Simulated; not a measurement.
# CH₃Cl (triplet): one geometry, many settings at distance Cl1–H2 along a hydrogen transfer = 1.320 Å

What do other methods and options give for CH₃Cl (triplet) at this geometry, and how long do they take?

Method: the settings change from run to run; program: unnamed code, Gaussian basis.

11 further runs of the same task are left out: 1 for a mislabelled method, 8 that didn't finish, 2 set aside as unsound or not needed.

### Step 1. The system

The geometry derives from fragments relaxed apart (PBE0/def2-TZVP) and kept rigid, so it is no stationary point. A hydrogen atom is moved between rigid fragments.

5 atoms, charge 0, spin multiplicity 3.

Atoms are counted from 1 here; the program's logs count them from 0.

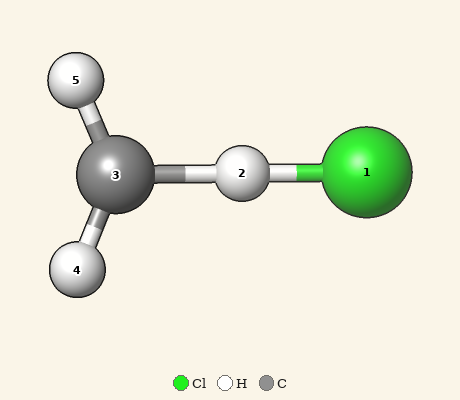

The geometry (chlorine green, hydrogen white, carbon grey); atoms are numbered from 1 in the order of the file.

Geometry (Å):

```xyz
5
CH3Cl
Cl   -0.78191    0.00000    0.00000
H     0.53809    0.00000    0.00000
C     1.87809    0.00000    0.00000
H     2.29256    0.00000    0.99616
H     2.29256    0.00000   -0.99616
```

### Step 2. HF/def2-mTZVP

Input file in.yaml:

```yaml
crystal:
  periodic: [false, false, false]
  atoms:
    - {symbol: Cl, position_ang: [-0.781910, 0.000000, 0.000000]}
    - {symbol: H, position_ang: [0.538090, 0.000000, 0.000000]}
    - {symbol: C, position_ang: [1.878090, 0.000000, 0.000000]}
    - {symbol: H, position_ang: [2.292558, 0.000000, 0.996161]}
    - {symbol: H, position_ang: [2.292558, 0.000000, -0.996161]}
basis:
  gaussian: {orbitals: def2-mTZVP}
magnetization: {spin_polarized: false, initial_magnetization: 2}
hamiltonian: {xc: hf}
output: {orbitals: {seedname: orbitals}}
```

On the command line:

```console
> dft run in.yaml --threads 1 --pin off --events-out ev --progress --plain --max-ram 2393MiB
```

The program printed:

```text
Functional definition: HF
  name "HF"
  cite "Fock, Z. Phys. 61, 126 (1930) doi:10.1007/BF01340294"
  parent pbe
  exchange = exact_x
  correlation = 0
469 factors; integrals over basis functions are off by at most 1.2e-3 eV
mean field evaluation 1: about -13577.0739 eV, gradient 1.3e1 eV
mean field evaluation 2: about -13577.0749 eV, gradient 1.3e1 eV
mean field evaluation 4: about -13578.0089 eV, gradient 1.5e0 eV
mean field evaluation 8: about -13578.0294 eV, gradient 1.8e-3 eV
mean field evaluation 16: about -13574.6992 eV, gradient 6.9e-1 eV
mean field -13578.02935778 eV, -498.9833753795 hartree, gradient 1.4e-5 eV, S^2 2.000000; 0 other end points of the search recorded, 0 dependent functions left out
reference -13578.02935778 eV, -498.9833753795 hartree; 14, 12 occupied and 36, 38 virtual orbitals, 469 factors
Total energy: -13578.02935778 eV, -498.9833753795 hartree
```

Run time: 0.24 s. Hardware: 1 thread of Arm Neoverse V2, shared host.

### Step 3. MP2 on ROHF/cc-pVDZ

Edit in.yaml of step 2 so:

```diff
@@ -9,5 +9,5 @@
 basis:
-  gaussian: {orbitals: def2-mTZVP}
+  gaussian: {orbitals: cc-pVDZ}
 magnetization: {spin_polarized: false, initial_magnetization: 2}
-hamiltonian: {xc: hf}
-output: {orbitals: {seedname: orbitals}}
+correlation: {method: mp2, electrons: valence}
+accuracy: high
```

Launched as before.

The program printed, cut to the lines that bear on the results:

```text
Functional definition: HF
  name "HF"
  cite "Fock, Z. Phys. 61, 126 (1930) doi:10.1007/BF01340294"
  parent pbe
[...]
999 factors; integrals over basis functions are off by at most 3.8e-9 eV
[...]
mean field -13577.95451765 eV, -498.9806250556 hartree, gradient 2.7e-8 eV, S^2 2.000000; 6 other end points of the search recorded, 0 dependent functions left out
6 core orbitals not correlated: weight in the atoms' cores, before any rotation towards them, 1.000 or more for the frozen orbitals, at most 0.000 for the correlated occupied ones
reference -13577.95451765 eV, -498.9806250556 hartree; 8, 6 occupied and 33, 35 virtual orbitals, 999 factors
second order -7.04414535 eV of doubles, -0.14779961 eV of singles
Total energy: -13585.14646261 eV, -499.2449241580 hartree
```

Run time: 1.2 s. Hardware: 1 thread of Arm Neoverse V2, shared host.

### Step 4. BCCD on ROHF/cc-pVDZ

Edit in.yaml of step 3 so:

```diff
@@ -11,3 +11,3 @@
 magnetization: {spin_polarized: false, initial_magnetization: 2}
-correlation: {method: mp2, electrons: valence}
-accuracy: high
+correlation: {method: bccd, electrons: valence, diis_vectors: 1}
+scf: {lower_state_search: off}
```

Same command.

The program printed, cut to the lines that bear on the results:

```text
Functional definition: HF
  name "HF"
  cite "Fock, Z. Phys. 61, 126 (1930) doi:10.1007/BF01340294"
  parent pbe
[...]
458 factors; integrals over basis functions are off by at most 1.2e-3 eV
[...]
mean field -13577.95448501 eV, -498.9806238561 hartree, gradient 2.2e-6 eV, S^2 2.000000; 0 other end points of the search recorded, 0 dependent functions left out
6 core orbitals not correlated: weight in the atoms' cores, before any rotation towards them, 1.000 or more for the frozen orbitals, at most 0.000 for the correlated occupied ones
reference -13577.95448501 eV, -498.9806238561 hartree; 8, 6 occupied and 33, 35 virtual orbitals, 458 factors
second order -7.04411722 eV of doubles, -0.14779995 eV of singles
cycle   1  -7.91915949 eV  change   -7.2e-1 eV  update   5.9e-2
[...]
cycle  17  -8.14138102 eV  change    2.0e-6 eV  update   8.6e-6
Total energy: -13586.09586603 eV, -499.2798140902 hartree
Checks for a lower state left out: stability, starts, cluster_reference, orbital_swaps, neighbouring_geometries, increment
```

It took 1 s on 1 thread of Arm Neoverse V2, shared host.

From the report: correlation -8.1414 eV; largest double amplitude 0.04.

### Step 5. BCCD on UHF/cc-pVDZ

Edit in.yaml of step 4 so:

```diff
@@ -10,4 +10,4 @@
   gaussian: {orbitals: cc-pVDZ}
-magnetization: {spin_polarized: false, initial_magnetization: 2}
-correlation: {method: bccd, electrons: valence, diis_vectors: 1}
-scf: {lower_state_search: off}
+magnetization: {spin_polarized: true, initial_magnetization: 2}
+correlation: {method: bccd, electrons: outside_noble_gas}
+accuracy: high
```

Same command.

The program printed, cut to the lines that bear on the results:

```text
Functional definition: HF
  name "HF"
  cite "Fock, Z. Phys. 61, 126 (1930) doi:10.1007/BF01340294"
  parent pbe
[...]
999 factors; integrals over basis functions are off by at most 3.8e-9 eV
[...]
mean field -13578.24548825 eV, -498.9913180279 hartree, gradient 5.6e-8 eV, S^2 2.033431; 1 other end points of the search recorded, 0 dependent functions left out
determinant -13578.24548825 eV, -498.9913180279 hartree, with singles and doubles -13586.10205990 eV, -499.2800417106 hartree
determinant -13574.74819863 eV, -498.8627950047 hartree, with singles and doubles -13582.76668006 eV, -499.1574687623 hartree
6 core orbitals not correlated: weight in the atoms' cores, before any rotation towards them, 1.000 or more for the frozen orbitals, at most 0.000 for the correlated occupied ones
reference -13578.24548825 eV, -498.9913180279 hartree; 8, 6 occupied and 33, 35 virtual orbitals, 999 factors
second order -6.88602544 eV of doubles, -0.00000000 eV of singles
cycle   1  -7.85143270 eV  change    5.1e-3 eV  update   3.5e-3
[...]
cycle  19  -7.85132706 eV  change  -2.5e-10 eV  update  7.4e-10
Total energy: -13586.09681531 eV, -499.2798489754 hartree
```

It took 3.9 s on 1 thread of Arm Neoverse V2, shared host.

From the report: ⟨S²⟩ of the determinant 2.033 (pure triplet: 2.00); correlation -7.8513 eV; largest double amplitude 0.04.

### Step 6. CCSD(T)/6-31G

Edit in.yaml of step 5 so:

```diff
@@ -9,5 +9,8 @@
 basis:
-  gaussian: {orbitals: cc-pVDZ}
+  gaussian: {orbitals: 6-31G, fitting: {mean_field: def2-universal-jkfit}}
 magnetization: {spin_polarized: true, initial_magnetization: 2}
-correlation: {method: bccd, electrons: outside_noble_gas}
+hamiltonian: {xc: {name: B3LYP}}
+correlation: {method: ccsd_t, electrons: outside_noble_gas}
 accuracy: high
+scf: {lower_state_search: off}
+output: {forces: true}
```

Launched as before.

The program printed, cut to the lines that bear on the results:

```text
Functional definition: B3LYP
  name "B3LYP"
  cite "Stephens, Devlin, Chabalowski & Frisch, J. Phys. Chem. 98, 11623 (1994) doi:10.1021/j100096a001"
  cite "Becke, Phys. Rev. A 38, 3098 (1988) doi:10.1103/PhysRevA.38.3098"
  cite "Lee, Yang & Parr, Phys. Rev. B 37, 785 (1988) doi:10.1103/PhysRevB.37.785"
  cite "Vosko, Wilk & Nusair, Can. J. Phys. 58, 1200 (1980) doi:10.1139/p80-159"
[...]
257 factors; integrals over basis functions are off by at most 4.1e-2 eV
[...]
mean field -13603.68897030 eV, -499.9263487471 hartree, gradient 3.1e-8 eV, S^2 2.008121; 0 other end points of the search recorded, 0 dependent functions left out
6 core orbitals not correlated: weight in the atoms' cores, before any rotation towards them, 1.000 or more for the frozen orbitals, at most 0.000 for the correlated occupied ones
reference -13576.33298767 eV, -498.9210349279 hartree; 8, 6 occupied and 14, 16 virtual orbitals, 257 factors
second order -3.08291850 eV of doubles, -0.15830204 eV of singles
cycle   1  -3.61804351 eV  change   -3.8e-1 eV  update   5.0e-2
[...]
cycle  20  -3.81429136 eV  change  -8.3e-10 eV  update  3.8e-10
perturbative correction -0.05259150 eV, -0.0019327019 hartree
[...]
Total energy: -13580.19987053 eV, -499.0631402518 hartree
Atom 0 at    -0.781910     0.000000     0.000000 Å, force    -4.208771     0.000000     0.000000 eV/Å
Atom 1 at     0.538090     0.000000     0.000000 Å, force     2.930158    -0.000000    -0.000000 eV/Å
Atom 2 at     1.878090     0.000000     0.000000 Å, force     0.567644    -0.000000    -0.000000 eV/Å
Atom 3 at     2.292558     0.000000     0.996161 Å, force     0.355485     0.000000     0.234782 eV/Å
Atom 4 at     2.292558     0.000000    -0.996161 Å, force     0.355485     0.000000    -0.234782 eV/Å
Dipole moment:     0.552658    -0.000000     0.000000 e Å
Checks for a lower state left out: starts, cluster_reference, orbital_swaps, neighbouring_geometries, increment
```

It took 4.5 s on 1 thread of Arm Neoverse V2, shared host.

From the report: ⟨S²⟩ of the determinant 2.008 (pure triplet: 2.00); correlation -3.8669 eV; T1 0.014; largest double amplitude 0.05. The orbitals are Kohn-Sham ones, so correlation energy and T1 don't compare with those on Hartree-Fock orbitals.

### Step 7. CCSDT(Q)/B on UHF/STO-3G

Input file in.yaml:

```yaml
crystal:
  periodic: [false, false, false]
  atoms:
    - {symbol: Cl, position_ang: [-0.781910, 0.000000, 0.000000]}
    - {symbol: H, position_ang: [0.538090, 0.000000, 0.000000]}
    - {symbol: C, position_ang: [1.878090, 0.000000, 0.000000]}
    - {symbol: H, position_ang: [2.292558, 0.000000, 0.996161]}
    - {symbol: H, position_ang: [2.292558, 0.000000, -0.996161]}
basis:
  gaussian: {orbitals: STO-3G}
magnetization: {spin_polarized: true, initial_magnetization: 2}
hamiltonian: {pseudopotentials: {relativity: none}}
correlation: {method: ccsdt_q_b, electrons: outside_noble_gas, diis_vectors: 2}
```

Launched as before.

The program printed:

```text
Functional definition: HF
  name "HF"
  cite "Fock, Z. Phys. 61, 126 (1930) doi:10.1007/BF01340294"
  parent pbe
  exchange = exact_x
  correlation = 0
267 factors; integrals over basis functions are off by at most 4.3e-8 eV
mean field evaluation 1: about -13429.2309 eV, gradient 9.6e0 eV
mean field evaluation 2: about -13429.2681 eV, gradient 9.6e0 eV
mean field evaluation 4: about -13430.4329 eV, gradient 1.5e0 eV
mean field evaluation 8: about -13430.4688 eV, gradient 2.2e-2 eV
mean field evaluation 16: about -13430.4288 eV, gradient 4.5e-1 eV
mean field -13430.46882919 eV, -493.5606259742 hartree, gradient 1.6e-6 eV, S^2 2.036337; 0 other end points of the search recorded, 0 dependent functions left out
6 core orbitals not correlated: weight in the atoms' cores, before any rotation towards them, 1.000 or more for the frozen orbitals, at most 0.000 for the correlated occupied ones
reference -13430.46882919 eV, -493.5606259742 hartree; 8, 6 occupied and 3, 5 virtual orbitals, 267 factors
second order -1.05247790 eV of doubles, -0.00000000 eV of singles
cycle   1  -1.37417866 eV  change   -3.2e-1 eV  update   4.6e-2
cycle   2  -1.58656252 eV  change   -2.1e-1 eV  update   2.2e-2
cycle   3  -1.60781679 eV  change   -2.1e-2 eV  update   6.6e-3
cycle   4  -1.61113318 eV  change   -3.3e-3 eV  update   2.1e-3
cycle   5  -1.61226662 eV  change   -1.1e-3 eV  update   9.0e-4
cycle   6  -1.61240984 eV  change   -1.4e-4 eV  update   4.1e-4
cycle   7  -1.61219885 eV  change    2.1e-4 eV  update   1.8e-4
cycle   8  -1.61197816 eV  change    2.2e-4 eV  update   8.5e-5
cycle   9  -1.61184897 eV  change    1.3e-4 eV  update   4.3e-5
cycle  10  -1.61178415 eV  change    6.5e-5 eV  update   2.4e-5
cycle  11  -1.61174675 eV  change    3.7e-5 eV  update   1.3e-5
cycle  12  -1.61173296 eV  change    1.4e-5 eV  update   7.1e-6
cycle  13  -1.61173293 eV  change    2.9e-8 eV  update   3.5e-6
cycle  14  -1.61173466 eV  change   -1.7e-6 eV  update   1.8e-6
cycle  15  -1.61173641 eV  change   -1.7e-6 eV  update   9.2e-7
cycle  16  -1.61173769 eV  change   -1.3e-6 eV  update   4.8e-7
cycle  17  -1.61173854 eV  change   -8.5e-7 eV  update   2.8e-7
perturbative correction -0.00055119 eV, -0.0000202560 hartree
Total energy: -13432.08111893 eV, -493.6198765290 hartree
```

Wall time 2.2 s (1 thread of Arm Neoverse V2, shared host).

From the report: ⟨S²⟩ of the determinant 2.036 (pure triplet: 2.00); correlation -1.6123 eV; T1 0.007; largest double amplitude 0.08.

### Step 8. BCCD(T) on ROHF/cc-pVDZ

Input file in.yaml:

```yaml
crystal:
  periodic: [false, false, false]
  atoms:
    - {symbol: Cl, position_ang: [-0.781910, 0.000000, 0.000000]}
    - {symbol: H, position_ang: [0.538090, 0.000000, 0.000000]}
    - {symbol: C, position_ang: [1.878090, 0.000000, 0.000000]}
    - {symbol: H, position_ang: [2.292558, 0.000000, 0.996161]}
    - {symbol: H, position_ang: [2.292558, 0.000000, -0.996161]}
basis:
  gaussian: {orbitals: cc-pVDZ}
magnetization: {spin_polarized: false, initial_magnetization: 2}
correlation: {method: bccd_t, electrons: outside_noble_gas}
accuracy: high
scf: {omitted_lower_state_checks: [cluster_reference]}
output: {forces: true}
```

The command is unchanged.

The program printed, cut to the lines that bear on the results:

```text
Functional definition: HF
  name "HF"
  cite "Fock, Z. Phys. 61, 126 (1930) doi:10.1007/BF01340294"
  parent pbe
[...]
999 factors; integrals over basis functions are off by at most 3.8e-9 eV
[...]
mean field -13577.95451765 eV, -498.9806250556 hartree, gradient 2.7e-8 eV, S^2 2.000000; 6 other end points of the search recorded, 0 dependent functions left out
6 core orbitals not correlated: weight in the atoms' cores, before any rotation towards them, 1.000 or more for the frozen orbitals, at most 0.000 for the correlated occupied ones
reference -13577.95451765 eV, -498.9806250556 hartree; 8, 6 occupied and 33, 35 virtual orbitals, 999 factors
second order -7.04414535 eV of doubles, -0.14779961 eV of singles
cycle   1  -7.91917058 eV  change   -7.2e-1 eV  update   5.9e-2
[...]
cycle  22  -8.14139386 eV  change  -8.1e-10 eV  update  5.7e-10
perturbative correction -0.15893532 eV, -0.0058407653 hartree
[...]
Total energy: -13586.25484683 eV, -499.2856565268 hartree
Atom 0 at    -0.781910     0.000000     0.000000 Å, force    -2.965193     0.000000     0.000000 eV/Å
Atom 1 at     0.538090     0.000000     0.000000 Å, force     1.727722    -0.000000    -0.000000 eV/Å
Atom 2 at     1.878090     0.000000     0.000000 Å, force     0.417394     0.000000    -0.000000 eV/Å
Atom 3 at     2.292558     0.000000     0.996161 Å, force     0.410039    -0.000000     0.464967 eV/Å
Atom 4 at     2.292558     0.000000    -0.996161 Å, force     0.410039    -0.000000    -0.464967 eV/Å
Dipole moment:     0.482538    -0.000000    -0.000000 e Å
Checks for a lower state left out: cluster_reference
```

Wall time 15 s (1 thread of Arm Neoverse V2, shared host); peak memory 0.36 GiB.

From the report: correlation -8.3003 eV; largest double amplitude 0.04.

### Step 9. The runs in one table

Where basis and cores are those of an earlier UCCSDT(Q)/cc-pVDZ run (-13586.2867 eV), and the state is the same kind, the miss against it is given.

| level | correlated | functions | energy (eV) | from UCCSDT(Q) (meV) | time |
| --- | --- | --- | --- | --- | --- |
| HF/def2-mTZVP |  | 50 | -13578.0294 |  | 0.24 s |
| MP2 on ROHF/cc-pVDZ | valence | 47 | -13585.1465 | 1140.3 | 1.2 s |
| BCCD on ROHF/cc-pVDZ | valence | 47 | -13586.0959 | 190.9 | 1 s |
| BCCD on UHF/cc-pVDZ | outside noble gas | 47 | -13586.0968 | 189.9 | 3.9 s |
| CCSD(T)/6-31G (on B3LYP orbitals) | outside noble gas | 28 | -13580.1999 |  | 4.5 s |
| CCSDT(Q)/B on UHF/STO-3G | outside noble gas | 17 | -13432.0811 |  | 2.2 s |
| BCCD(T) on ROHF/cc-pVDZ | outside noble gas | 47 | -13586.2548 | 31.9 | 15 s |

### Step 10. Outcome

| quantity | value |
| --- | --- |
| runs | 7 |
| quickest | HF/def2-mTZVP, 0.24 s |
| slowest | BCCD(T) on ROHF/cc-pVDZ, 15 s |

What this shows: Total energies in different bases, with other cores or another treatment of relativity can't be set against each other. BCCD(T) on ROHF/cc-pVDZ took 61 times as long as HF/def2-mTZVP; the jobs differ in more than the method. Among the correlated runs with a miss given, it spans +32 to +1140 meV.
